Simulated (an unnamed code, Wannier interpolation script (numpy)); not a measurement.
# MnAu: Hall response at cheaper and tighter settings, part 2 of 2

Aim: repeat the whole chain for MnAu with tighter settings, and see what each step buys.

unnamed code; PBE, plane waves, spinors with spin–orbit coupling; Wannier interpolation.

So far. Step 5 (The state with spin–orbit coupling, the unnamed code): Against the run before, the free energy moves by -311 meV an atom.

### Step 7. Interpolation on dense meshes

Level of this step: Wannier interpolation of PBE plane-wave DFT on spinors with spin-orbit coupling, norm-conserving fully relativistic potentials; rigid bands, intrinsic parts; majority spin along the axis (Wannier interpolation script (numpy)).

The script again builds its own model from the overlaps and sums it.

The input, berry.in:

```
seed = w
model = projections
fermi_energy = 17.53824
temperature = 300
threads = 2
electrons = 18
moments = -0.000 0.000 3.770  -0.000 0.000 0.159
meshes = 16 16 16  36 36 36  56 56 56
reduce_mesh = true
outer_window = 8.08 55.73
frozen_window = 8.08 20.54
subspace_iterations = 15
spread_steps = 150
start = atomic
broadening = 0.2
plane = -0.5 -0.5 -0.0  1 0 0  0 1 0
plane_points = 61
node_window = 0.2
node_mesh = 14
tight_binding_limit = true
bands_file = bands.tsv
path = 0 0 0  0 0.5 0  0.5 0.5 0  0 0 0  0.5 0.5 0.5  0 0.5 0
check_window = 1.5
```

On the command line:

```bash
python berry.py berry.in
```

Numbers of over 12 decimals in the logs are rounded to 6 here.

Output:

```text
Wannier interpolation of Berry-phase quantities

 bands 89, functions 36, k-points 64 (4 4 4), neighbours 6
 states in the outer window: 64 to 72; frozen: 20 to 25
 subspace: Omega_I = 25.3598 A^2 after 15 iterations; least singular value of the projections 8.34e-02; spread descent 30 steps; share on the trial orbitals 0.9874
 total spread 41.2767 A^2
   n      centre (A)                     spread (A^2)
   1    1.6039    1.6039    1.6039     1.4802
   2    1.6039    1.6039    1.6039     1.4753
   3    1.6039    1.6039    1.6039     1.7284
   4    1.6039    1.6039    1.6039     1.8356
   5    1.6039    1.6039    1.6039     1.7284
   6    1.6039    1.6039    1.6039     1.8358
[...]
sums are averaged over 16 operations of the point group (8 with time reversal)
 Fermi level of the model for 18 electrons at 300 K: 17.5628 eV (+25 meV from the typed one)

 bands on the path within 1.5 eV of the Fermi level: miss against the run's own, r.m.s. 22.5 meV, largest 252 meV (568 levels)
 model ready after 10 s

 anomalous Hall conductivity at the Fermi level (S/cm)
   mesh            T = 0: yz          zx          xy    |  T: yz          zx          xy       seconds   points summed
   16   16   16          0.0         0.0      -185.7  |         0.0         0.0      -187.6       6.6      4096
   36   36   36          0.0         0.0       -51.5  |         0.0         0.0      -185.4       8.1      4800
   56   56   56          0.0         0.0      -215.6  |         0.0         0.0      -215.3      29.9     18432
 mesh 16 16 16: spin Hall z:xy x:yz y:zx      44.0     257.7    -102.4; orbital     837.9     994.0     876.8; Nernst   0.000   0.000   0.340
 mesh 36 36 36: spin Hall z:xy x:yz y:zx      88.1     257.6    -119.0; orbital     869.3     951.7     813.9; Nernst   0.000   0.000  -0.141
 mesh 56 56 56: spin Hall z:xy x:yz y:zx     109.5     185.0    -127.0; orbital     852.9     911.5     803.2; Nernst   0.000   0.000  -0.431
 without the off-diagonal position elements, mesh 36 36 36, at T:         0.0         0.0      -169.6
 largest part removed by the averaging on the shifted mesh 16 16 16 (noise of model and mesh): ahc 55, shc 92, ohc 137

 at the Fermi level, T = 300 K: states below 18.004, density of states 0.996 /eV a cell
 anomalous Nernst conductivity yz zx xy (A/(m K)):     0.000     0.000    -0.431
 plasma energies xx yy zz (eV):    6.564    6.564    6.584
 spin moment of the model (muB):    0.000    0.000    4.182
 orbital moment about the atoms (muB):   0.0000   0.0000   0.0330
 spin Hall conductivity ((hbar/e) S/cm); rows current, columns field
   x         0.0        0.0        0.0
             0.0        0.0      185.0
             0.0      127.0        0.0
   y         0.0        0.0     -185.0
             0.0        0.0        0.0
          -127.0        0.0        0.0
   z         0.0      109.5        0.0
          -109.5        0.0        0.0
             0.0        0.0        0.0
 orbital (atom-centred) Hall conductivity ((hbar/e) S/cm); rows current, columns field
   x         0.0        0.0        0.0
             0.0        0.0      911.5
             0.0     -803.2        0.0
   y         0.0        0.0     -911.5
             0.0        0.0        0.0
           803.2        0.0        0.0
   z         0.0      852.9        0.0
          -852.9        0.0        0.0
             0.0        0.0        0.0
[...]
curvature map on 61 x 61 points: largest |Omega| x y z (A^2)        0.0        0.0       72.6

 touching points of neighbouring bands within 0.2 eV: 18 found (6 s; the search isn't exhaustive)
    k (fractional)              lower band  E-EF (eV)  Chern number
   0.3819   0.3819   0.2555       18      -0.102 line or unresolved
   0.3368   0.3368   0.3556       18      -0.063 line or unresolved
  -0.2685  -0.2757   0.5000       18       0.172 line or unresolved
  -0.4134  -0.3998   0.0000       19      -0.030 line or unresolved
   0.3368   0.3368  -0.3556       18      -0.063 line or unresolved
  -0.3819   0.3819   0.2555       18      -0.102 line or unresolved
   0.3819  -0.3819   0.2555       18      -0.102 line or unresolved
   0.3368  -0.3368   0.3556       18      -0.063 line or unresolved
  -0.3368   0.3368   0.3556       18      -0.063 line or unresolved
  -0.3819  -0.3819  -0.2555       18      -0.102 line or unresolved
   0.3626   0.1650  -0.5000       18       0.005 line or unresolved
   0.1650   0.3626  -0.5000       18       0.005 line or unresolved
  -0.3368  -0.3368  -0.3556       18      -0.063 line or unresolved
   0.3819   0.3819  -0.2555       18      -0.102 line or unresolved
  -0.4128   0.3856   0.0000       19       0.049 line or unresolved
   0.3856  -0.4128   0.0000       19       0.049 line or unresolved
  -0.3487  -0.1835  -0.5000       18       0.060 line or unresolved
  -0.1835  -0.3487  -0.5000       18       0.060 line or unresolved

 done after 70 s
```

The job ended after 71 s (2 threads of Arm Neoverse V1, shared host; peak memory 0.33 GiB).

Counting electrons on the dense mesh moves the Fermi energy by +25 meV from the typed one; the mesh and smearing of the self-consistent run and the miss of the model all enter. All sums of the script use the moved value.

The model follows the run's bands within 1.5 eV of the Fermi energy to 23 meV r.m.s. and 252 meV at worst, inside the 50 and 400 meV that were set as limits.

On the meshes from coarse to fine the Hall conductivity along the spin axis at 300 K reads -188, -185 and -215 S/cm. The last step changes it by about 14 %, so the sum is not converged.

On the meshes from coarse to fine the spin Hall component z:xy at 300 K reads 44, 88 and 110 (hbar/e) S/cm. The last step changes it by about 20 %, so the sum is not converged.

### Step 8. Self-consistent run, the unnamed code

The chain is run anew with the cutoff, the self-consistent mesh, the Wannier mesh and the top of the frozen window raised together, so their effects aren't told apart.

Starting order: parallel moments, majority spin along (0.00, 0.00, 1.00).

The input, input.yaml:

```yaml
crystal:
  lattice:
    - [3.20775807, 0.0, 0.0]
    - [0.0, 3.20775807, 0.0]
    - [0.0, 0.0, 3.20775807]
  atoms:
    - { symbol: Mn, position: [0.5, 0.5, 0.5], spin: 3.5, spin_axis: [0.0, 0.0, 1.0] }
    - { symbol: Au, position: [0.0, 0.0, 0.0] }
kpoints:
  mp_grid: { grid: [8, 8, 8] }
  band_path:
    path:
      - [0.0, 0.0, 0.0]
      - [0.0, 0.5, 0.0]
      - [0.5, 0.5, 0.0]
      - [0.0, 0.0, 0.0]
      - [0.5, 0.5, 0.5]
      - [0.0, 0.5, 0.0]
    npoints: 15
scf:
  occupations: { method: fermi_dirac, width: 0.05 }
  n_extra_bands: 20
  max_iter: 120
hamiltonian:
  xc: pbe
  pseudopotentials: { kind: nc_fr }
magnetization:
  noncollinear: true
  spin_orbit: true
basis:
  ecutwfc: 1310.0
output:
  write_bands: true
  eigenvalues: true
checkpoint:
  write: ck
```

On the command line:

```bash
dft run input.yaml --threads 2 --pin off --max-ram 5120MiB --backend cpu --events-out ev --progress --plain --runs-dir out
```

Output:

```text
[...]
Crystal: 2 atoms, lattice volume = 33.007 Å³
Basis set: ecut = 1310 eV, 3575 PW (Γ)
Bands: 54, of which v1, the nominal top of the filled ones, is band 34 counted from 1 (33 counted from 0)
Symmetry: 8 space group operations + 8 with time reversal
[...]
k-points: 75 of 512 (time reversal used)
Projection manifold: j_resolved (fully-relativistic pseudo-atomic orbitals)
[...]
k-point 0: bands = [... 30 lower, 15.8218, 15.9522, 16.0526, 18.4991, 18.5044, 19.4204, 19.4765, 19.5238, ... 16 higher]
  k-point 1: bands = [... 30 lower, 15.6052, 15.8274, 15.8654, 18.3815, 18.4974, 19.1158, 19.2556, 19.4159, ... 16 higher]
  k-point 2: bands = [... 30 lower, 15.2469, 15.3481, 15.6342, 18.0861, 18.1417, 18.5614, 18.7611, 19.2682, ... 16 higher]
  k-point 74: bands = [... 30 lower, 15.4702, 16.0667, 16.2820, 16.4980, 19.8579, 19.8620, 20.6274, 20.7061, ... 16 higher]
[key lines of the parts left out:]
SCF converged after 12 iterations
Magnetization: |M| = 4.1106 μB,  M = (+0.0000, +0.0000, +4.1106) μB
Free energy (F): -6982.847987 eV
Fermi energy:    17.502089 eV
```

Wall time 3 min (2 threads); peak memory 1.1 GiB; 5.9 min of CPU time.

Numbers from this step:

| Property | Result |
| --- | --- |
| Fermi energy | 17.50 eV |
| magnetization | 4.111 μB |

The run ends ferromagnetic, in the typed pattern.

Against the run before, the free energy moves by -38 meV an atom.

### Step 9. Wannier functions

The Wannier step is made anew for this run.

Trial orbitals: Mn 4s, Mn 4p, Mn 3d, Au 6s, Au 6p and Au 5d (36 spinor functions). The windows are counted from the Fermi energy of the run before: outer to 38.4 eV above it, frozen to 4.0 eV.

input.yaml, the sections that differ from step 8:

```yaml
kpoints:
  mp_grid: { grid: [8, 8, 8] }
checkpoint:
  read: ck
  post_process_only: true
output:
  wannier:
    kmesh: [5, 5, 5]
    projections:
      - { species: Mn, l: s, shell: 4 }
      - { species: Mn, l: p, shell: 4 }
      - { species: Mn, l: d, shell: 3 }
      - { species: Au, l: s, shell: 6 }
      - { species: Au, l: p, shell: 6 }
      - { species: Au, l: d, shell: 5 }
    seedname: w
    disentanglement:
      window: [8.11, 55.88]
      frozen_window: [8.11, 21.5]
      conv_tol: 1.0e-07
      mix: 0.5
    minimise: true
    conv_tol: 1.0e-05
    max_iter: 1500
    write_tb: true
    ahc: { kmesh: [15, 15, 15], sigma_tolerance_s_per_cm: 25.0 }
# crystal, scf, hamiltonian, magnetization, basis: as in step 8
```

Output:

```text
Mn: the file doesn't list 4p, so it is added from the neutral free atom
Au: the file doesn't list 6p, so it is added from the neutral free atom
[...]
Crystal: 2 atoms, lattice volume = 33.007 Å³
Basis set: ecut = 1310 eV, 3575 PW (Γ)
Bands: 54, of which v1, the nominal top of the filled ones, is band 34 counted from 1 (33 counted from 0)
Symmetry: 8 space group operations + 8 with time reversal
[...]
k-point 0: bands = [... 30 lower, 15.8218, 15.9522, 16.0526, 18.4991, 18.5044, 19.4204, 19.4765, 19.5238, ... 16 higher]
  k-point 1: bands = [... 30 lower, 15.6052, 15.8274, 15.8654, 18.3815, 18.4974, 19.1158, 19.2556, 19.4159, ... 16 higher]
  k-point 2: bands = [... 30 lower, 15.2469, 15.3481, 15.6342, 18.0861, 18.1417, 18.5614, 18.7611, 19.2682, ... 16 higher]
  k-point 74: bands = [... 30 lower, 15.4702, 16.0667, 16.2820, 16.4980, 19.8579, 19.8620, 20.6274, 20.7061, ... 16 higher]
[...]
[key lines of the parts left out:]
Magnetization: |M| = 4.1106 μB,  M = (+0.0000, +0.0000, +4.1106) μB
Free energy (F): -6982.847987 eV
Fermi energy:    17.502089 eV
```

The job ended after 7.4 min (2 threads; peak memory 2.3 GiB; 15 min of CPU time).

Read from the output:

```yaml
gauge_invariant_spread: 26.18 Å²
total_spread: 32.24 Å²
line_searches_of_the_spread: 37
subspace_iterations: 91
mean_miss_of_frozen_states_between_mesh_points: 0.005552 eV
```

The run warns that some states missed the solver's threshold; the test on the path below shows whether that reached the model.

### Step 10. Interpolation on dense meshes

The script again builds its own model from the overlaps and sums it.

The input, berry.in:

```
seed = w
model = projections
fermi_energy = 17.50209
temperature = 300
threads = 2
electrons = 18
moments = 0.000 0.000 3.665  0.000 0.000 0.112
meshes = 15 15 15  35 35 35  55 55 55
reduce_mesh = true
outer_window = 8.11 55.62
frozen_window = 8.11 21.50
subspace_iterations = 15
spread_steps = 150
start = atomic
broadening = 0.05
plane = -0.0 -0.5 -0.5  0 1 0  0 0 1
plane_points = 61
node_window = 0.2
node_mesh = 14
tight_binding_limit = true
bands_file = bands.tsv
path = 0 0 0  0 0.5 0  0.5 0.5 0  0 0 0  0.5 0.5 0.5  0 0.5 0
check_window = 1.5
```

On the command line:

```bash
python berry.py berry.in
```

Output:

```text
Wannier interpolation of Berry-phase quantities

 bands 87, functions 36, k-points 125 (5 5 5), neighbours 6
 states in the outer window: 64 to 70; frozen: 22 to 25
 subspace: Omega_I = 26.1353 A^2 after 15 iterations; least singular value of the projections 8.35e-02; spread descent 48 steps; share on the trial orbitals 0.9889
 total spread 42.8091 A^2
   n      centre (A)                     spread (A^2)
   1    1.6039    1.6039    1.6039     1.5762
   2    1.6039    1.6039    1.6039     1.5588
   3    1.6039    1.6039    1.6039     1.8232
   4    1.6039    1.6039    1.6039     1.9291
   5    1.6039    1.6039    1.6039     1.8228
   6    1.6039    1.6039    1.6039     1.9290
[...]
sums are averaged over 16 operations of the point group (8 with time reversal)
 Fermi level of the model for 18 electrons at 300 K: 17.5430 eV (+41 meV from the typed one)

 bands on the path within 1.5 eV of the Fermi level: miss against the run's own, r.m.s. 13.8 meV, largest 53 meV (600 levels)
 model ready after 20 s

 anomalous Hall conductivity at the Fermi level (S/cm)
   mesh            T = 0: yz          zx          xy    |  T: yz          zx          xy       seconds   points summed
   15   15   15          0.0         0.0      -320.2  |         0.0         0.0      -226.6       6.0      3375
   35   35   35          0.0         0.0      -354.9  |         0.0         0.0      -370.4       8.7      5000
   55   55   55          0.0         0.0      -240.5  |         0.0         0.0      -285.8      26.6     15750
 mesh 15 15 15: spin Hall z:xy x:yz y:zx     134.7     164.0     -97.8; orbital     800.5     932.8     751.3; Nernst   0.000   0.000  -0.826
 mesh 35 35 35: spin Hall z:xy x:yz y:zx     138.7     185.3    -188.2; orbital     856.8     985.4     840.0; Nernst   0.000   0.000  -1.800
 mesh 55 55 55: spin Hall z:xy x:yz y:zx     126.5     237.4    -152.8; orbital     857.0     982.9     830.6; Nernst   0.000   0.000  -0.823
 without the off-diagonal position elements, mesh 35 35 35, at T:         0.0         0.0      -355.0
 largest part removed by the averaging on the shifted mesh 15 15 15 (noise of model and mesh): ahc 58, shc 63, ohc 96

 at the Fermi level, T = 300 K: states below 17.997, density of states 1.086 /eV a cell
 anomalous Nernst conductivity yz zx xy (A/(m K)):     0.000     0.000    -0.823
 plasma energies xx yy zz (eV):    6.670    6.670    6.758
 spin moment of the model (muB):    0.000    0.000    4.143
 orbital moment about the atoms (muB):   0.0000   0.0000   0.0322
 spin Hall conductivity ((hbar/e) S/cm); rows current, columns field
   x         0.0        0.0        0.0
             0.0        0.0      237.4
             0.0      152.8        0.0
   y         0.0        0.0     -237.4
             0.0        0.0        0.0
          -152.8        0.0        0.0
   z         0.0      126.5        0.0
          -126.5        0.0        0.0
             0.0        0.0        0.0
 orbital (atom-centred) Hall conductivity ((hbar/e) S/cm); rows current, columns field
   x         0.0        0.0        0.0
             0.0        0.0      982.9
             0.0     -830.6        0.0
   y         0.0        0.0     -982.9
             0.0        0.0        0.0
           830.6        0.0        0.0
   z         0.0      857.0        0.0
          -857.0        0.0        0.0
             0.0        0.0        0.0
[...]
curvature map on 61 x 61 points: largest |Omega| x y z (A^2)        0.0       25.5       31.6

 touching points of neighbouring bands within 0.2 eV: 26 found (15 s; the search isn't exhaustive)
    k (fractional)              lower band  E-EF (eV)  Chern number
   0.3853   0.3853  -0.2258       18      -0.118       +1
  -0.3853   0.3853   0.2258       18      -0.118       -1
   0.3853  -0.3853   0.2258       18      -0.118       -1
   0.3300   0.3300  -0.3408       18      -0.020 line or unresolved
  -0.3778  -0.4145   0.0000       19       0.087 line or unresolved
  -0.3253   0.3253  -0.3367       17      -0.123 line or unresolved
   0.3253  -0.3253  -0.3367       17      -0.123 line or unresolved
   0.3300  -0.3300   0.3408       18      -0.020 line or unresolved
  -0.3300   0.3300   0.3408       18      -0.020 line or unresolved
  -0.3253  -0.3253   0.3367       17      -0.123 line or unresolved
  -0.4155   0.3829   0.0000       19       0.058 line or unresolved
   0.3829  -0.4155   0.0000       19       0.058 line or unresolved
   0.3370   0.1895   0.5000       18       0.095 line or unresolved
   0.1895   0.3370   0.5000       18       0.095 line or unresolved
   0.4167   0.4042   0.0000       19      -0.056 line or unresolved
   0.4042   0.4167   0.0000       19      -0.056 line or unresolved
  -0.4171   0.3956   0.0000       19      -0.014 line or unresolved
   0.3956  -0.4171   0.0000       19      -0.014 line or unresolved
  -0.3300  -0.3300   0.3408       18      -0.020 line or unresolved
   0.3300  -0.3300  -0.3408       18      -0.020 line or unresolved
  -0.3300   0.3300  -0.3408       18      -0.020 line or unresolved
  -0.3853  -0.3853   0.2258       18      -0.118       -1
  -0.3853   0.3853  -0.2258       18      -0.118       +1
   0.3853  -0.3853  -0.2258       18      -0.118       +1
   0.2363   0.2944  -0.5000       18       0.171 line or unresolved
   0.2944   0.2363  -0.5000       18       0.171 line or unresolved

 done after 91 s
```

Wall time 92 s (2 threads); peak memory 0.57 GiB; 2.4 min of CPU time.

Counting electrons on the dense mesh moves the Fermi energy by +41 meV from the typed one; the mesh and smearing of the self-consistent run and the miss of the model all enter. All sums of the script use the moved value.

The model follows the run's bands within 1.5 eV of the Fermi energy to 14 meV r.m.s. and 53 meV at worst, inside the 50 and 400 meV that were set as limits.

On the meshes from coarse to fine the Hall conductivity along the spin axis at 300 K reads -227, -370 and -286 S/cm. The last step changes it by about 30 %, so the sum is not converged.

On the meshes from coarse to fine the spin Hall component z:xy at 300 K reads 135, 139 and 126 (hbar/e) S/cm. The last step changes it by about 10 %.

### Step 11. Trends

| run | Hall conductivity along the spin axis (S/cm) | spin Hall conductivity ((hbar/e) S/cm) | miss along the path near the Fermi energy, r.m.s. (eV) | core-minutes |
| --- | --- | --- | --- | --- |
| 1040 eV, SCF 7×7×7, Wannier 4×4×4 | -215 | 110 | 0.0225 | 16 |
| 1310 eV, SCF 8×8×8, Wannier 5×5×5 | -286 | 126 | 0.0138 | 24 |

The runs together. Table of anomalous Hall conductivity by shift of the Fermi energy, zero at the neutral filling:

| shift of the Fermi energy (eV) | 1040 eV, SCF 7×7×7, Wannier 4×4×4 (S/cm) | 1310 eV, SCF 8×8×8, Wannier 5×5×5 (S/cm) |
| --- | --- | --- |
| -1.4 | 395 | 238 |
| -1.2 | 335 | 290 |
| -1.0 | -6.8 | 76.7 |
| -0.8 | -202 | -189 |
| -0.6 | -295 | -270 |
| -0.4 | -394 | -386 |
| -0.2 | -337 | -393 |
| 0.0 | -215 | -286 |
| 0.2 | -176 | -169 |
| 0.4 | -273 | -236 |
| 0.6 | -358 | -180 |
| 0.8 | -374 | -386 |
| 1.0 | 146 | 232 |
| 1.2 | 130 | 190 |
| 1.4 | 2052 | 178 |

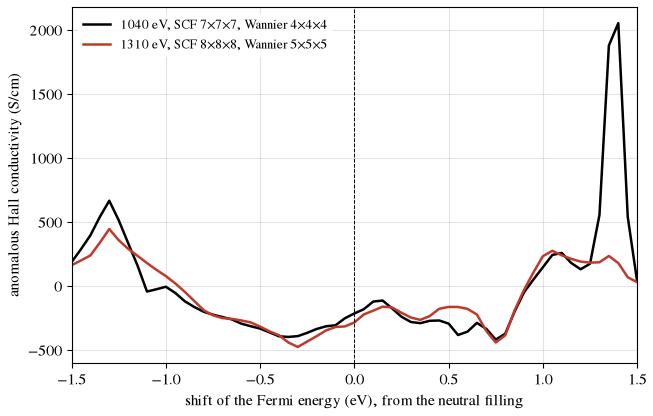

Anomalous Hall conductivity, plotted against shift of the Fermi energy.

### Step 12. Summary of results

- Hall conductivity along the spin axis, 1040 eV, SCF 7×7×7, Wannier 4×4×4: -215 S/cm, in doubt
- Hall conductivity along the spin axis, 1310 eV, SCF 8×8×8, Wannier 5×5×5: -286 S/cm, in doubt

**Reading.** Runs whose values don't stand are left out. From the first to the last of the runs compared the Hall conductivity along the spin axis goes from -215 to -286 S/cm, at 1.5 times the cost; the last two runs differ by about 71, less than the last mesh step of their own sums (85), so at the Fermi energy no effect of these settings is shown. In doubt for 1040 eV, SCF 7×7×7, Wannier 4×4×4: the Hall value (not converged in the mesh) and the spin Hall value (not converged in the mesh; on the coarsest mesh the averaging over the point group removed a part that isn't small against it). In doubt for 1310 eV, SCF 8×8×8, Wannier 5×5×5: the Hall value (not converged in the mesh). The spin Hall value goes 110? → 126 (? marks a value in doubt). The net moment goes 4.31 → 4.11 μB, and the miss along the path 23 → 14 meV. Only the intrinsic part is computed; wherever there are carriers, scattering adds side-jump and skew parts of either sign. The typed magnetic state was kept; it was not shown to be the lowest, and a real sample may order otherwise. The cell comes from a database of computed structures and need not be a phase that has been made.

[Logs and program files are shortened in this print: banners, set-up blocks, solver, clock and traceback lines can be left out without a mark of their own.]

[Logs are printed without paths, hosts, clocks, repeated set-up lines and the standing remarks that a program may print on its own settings, such as how far it seeks lower states.]

[Hosts, paths, dates, database ids (printed as entryN), source tags and the programs' standing remarks are cut or masked in the printed files.]

[Where a cell is said to come from a database of computed structures, the database is the Materials Project.]

[Lattice constants of own cells that a recipe calls measured were typed without a cited source.]
